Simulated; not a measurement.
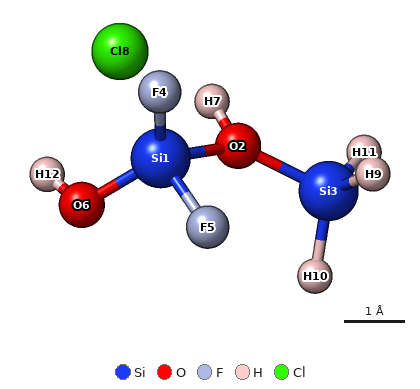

**Figure 1.** The structure as given in the input (ball-and-stick view, seen at a tilt; atoms are numbered from 1 in the order of the input). Bond lengths as drawn: F–Si 1.57 to 1.60 Å, H–O 0.96 to 1.05 Å, H–Si 1.47 to 1.48 Å and O–Si 1.61 to 1.75 Å.

# Run report: Si₂H₅ClO₂F₂, single-point calculation

- system: Si₂H₅ClO₂F₂
- method: RKS PBE0-D4/def2-TZVPP

The geometry is a transition state. The reaction was set up to form Si1–Cl8 and O2–H7 and to break Si1–O2 and H7–Cl8 (atoms counted from 1 in the order of the input); sticks are drawn by distance alone. The geometry comes from this level: PBE0-D4/def2-TZVP.

What the program printed:
```
Functional definition: PBE0
  name "PBE0"
  cite "Adamo & Barone, J. Chem. Phys. 110, 6158 (1999) doi:10.1063/1.478522"
  cite "Perdew, Burke & Ernzerhof, Phys. Rev. Lett. 77, 3865 (1996) doi:10.1103/PhysRevLett.77.3865"
  parent pbe
  parameter a = 0.25
  parameter kappa = 0.804
  parameter beta = 0.06672455060314922
  exchange = (1 - a)*pbe_x(kappa = kappa, mu = beta*pi^2/3) + a*exact_x
  correlation = pbe_c(beta = beta)
1816 factors; their error is unknown
mean field evaluation 1: about -37870.9070 eV, gradient 7.6e1 eV
mean field evaluation 2: about -37861.3103 eV, gradient 1.1e2 eV
mean field evaluation 4: about -37879.1080 eV, gradient 4.1e0 eV
mean field evaluation 8: about -37879.1323 eV, gradient 5.4e-2 eV
mean field evaluation 16: about -37879.2258 eV, gradient 6.6e-5 eV
mean field -37879.22580180 eV, -1392.0358727546 hartree, gradient 6.6e-5 eV, S^2 0.000000; 0 other end points of the search recorded, 0 dependent functions left out
reference -37879.22583705 eV, -1392.0358740500 hartree; 42, 42 occupied and 278, 278 virtual orbitals, 1816 factors
Total energy: -37879.51440597 eV, -1392.0464787622 hartree
```

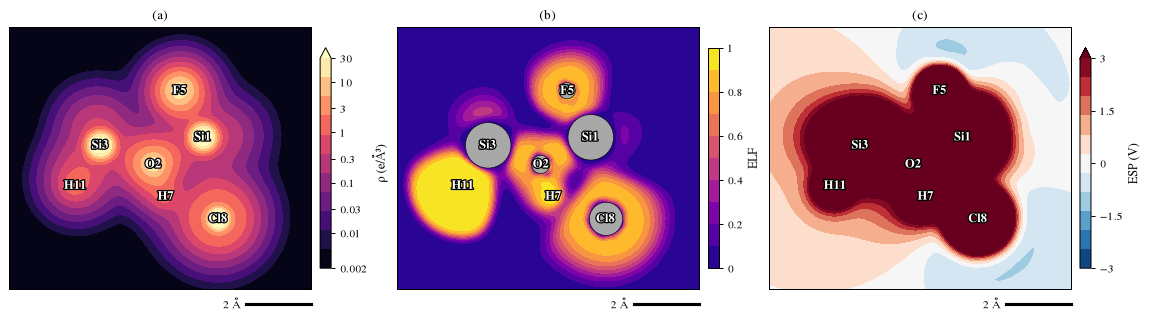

**Figure 2.** (a) electron density; (b) electron localisation function; (c) electrostatic potential on the plane of atoms Si3, O2 and H7. Grey discs, where drawn, cover atomic cores. Atoms in the plane: Si, O, F, H and Cl. Si1···Cl8 (2.55 Å): ρ is about 0.37 e/Å³ halfway, with its minimum of 0.28 e/Å³ about 1.0 Å from Si; the ELF peaks at about 0.85 between the atoms. Si–H (1.48 Å): ρ is about 0.84 e/Å³ halfway; the ELF climbs to about 1 towards the hydrogen, as it does in any bond to H. Cl–H (1.77 Å): ρ at the midpoint is about 0.96 e/Å³, with its minimum of 0.49 e/Å³ about 1.3 Å from Cl; the ELF climbs to about 0.90 towards the hydrogen.

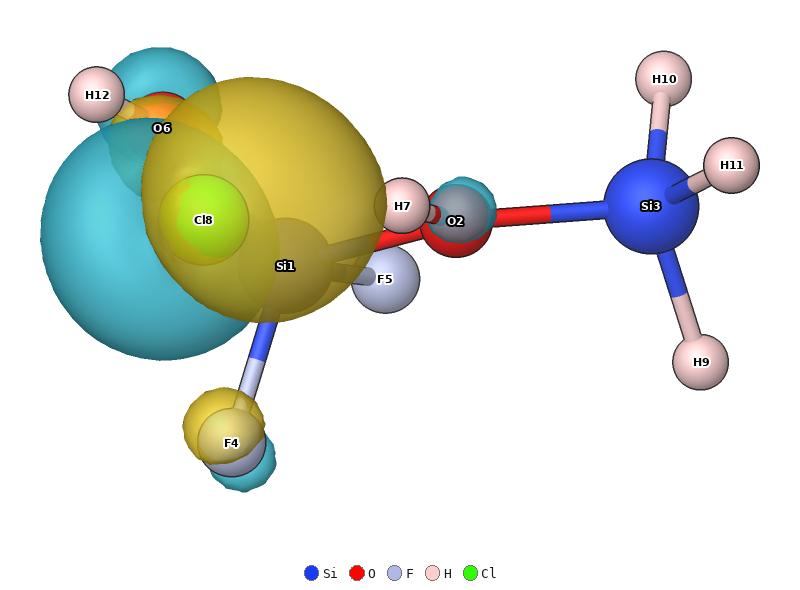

**Figure 3.** One frontier orbital at ±0.15 Å⁻³ᐟ² (yellow and cyan are the two phases), seen from the side. The HOMO−1, at −8.72 eV.

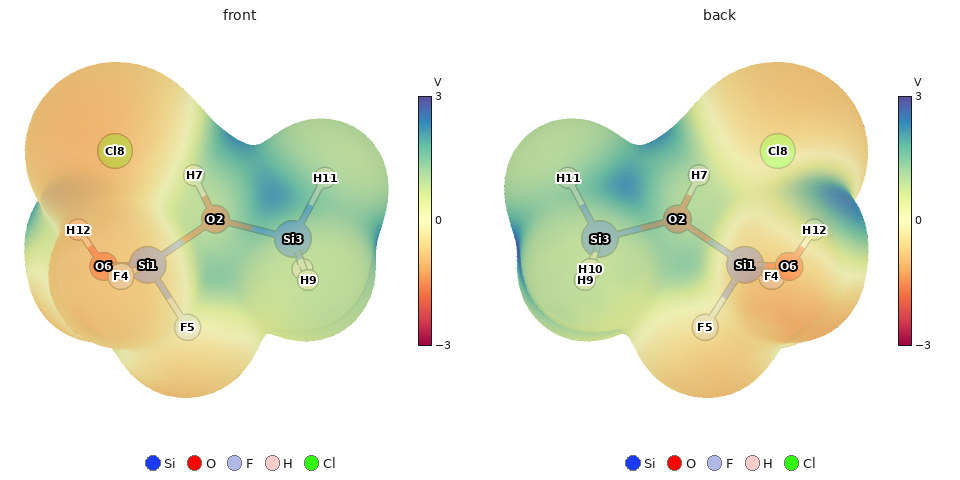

**Figure 4.** The molecular electrostatic potential painted on the density surface at 0.002 e/bohr³, seen face on and from behind; red is negative and blue positive.

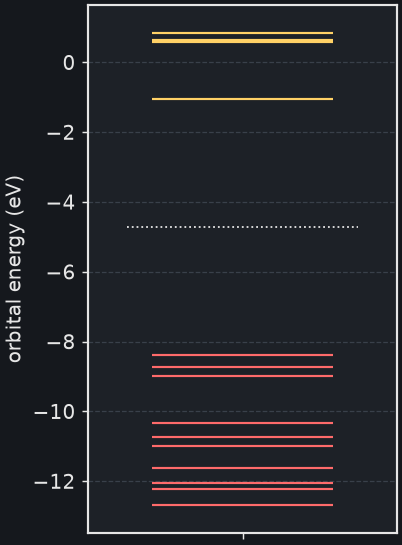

**Figure 5.** Orbital energies near the frontier; the dotted line parts filled from empty levels, and levels within 0.02 eV of each other stand side by side. Highest filled −8.38 eV, lowest empty −1.06 eV, 7.32 eV apart.

The run was set up as follows.

The input:
```yaml
crystal:
  periodic: [false, false, false]
  atoms:
    - {symbol: Si, position_ang: [0.646965, 1.032381, 0.199718]}
    - {symbol: O, position_ang: [-0.339277, -0.410354, 0.223479]}
    - {symbol: Si, position_ang: [-1.375777, -1.102258, -0.956748]}
    - {symbol: F, position_ang: [-0.031015, 2.231889, 0.958041]}
    - {symbol: F, position_ang: [0.220191, 1.350394, -1.312636]}
    - {symbol: O, position_ang: [2.243400, 0.925732, 0.035622]}
    - {symbol: H, position_ang: [-0.104526, -0.731799, 1.198672]}
    - {symbol: Cl, position_ang: [0.935448, -0.077890, 2.476795]}
    - {symbol: H, position_ang: [-2.438451, -0.122950, -1.246149]}
    - {symbol: H, position_ang: [-0.556056, -1.431037, -2.136562]}
    - {symbol: H, position_ang: [-1.893160, -2.308625, -0.279071]}
    - {symbol: H, position_ang: [2.692159, 0.644617, 0.838738]}
basis:
  gaussian: {orbitals: def2-TZVPP}
hamiltonian: {xc: pbe0, dispersion: d4}
output: {orbitals: {seedname: orbitals}}
```

Command:
```bash
dft run in.yaml --threads 4 --pin off --events-out ev --progress --plain --max-ram 46080MiB --backend cuda --devices 0, --max-vram 37GiB
```

Summary:

```tsv
quantity	value
outcome	converged
total energy	−37879.5144 eV
mean-field energy	−37879.2258 eV
dispersion energy	−0.2886 eV
SCF solution under orbital rotations	stable
HOMO	−8.38 eV
LUMO	−1.06 eV
hardware	4 CPU threads and a GPU, shared host
wall time	4.4 s (CPU time 5 s)
peak memory	0.88 GiB
```

Hardware: one NVIDIA H100 GPU, with 4 threads of AMD EPYC 7R13. The machine and GPU were shared, and the program was a development build.
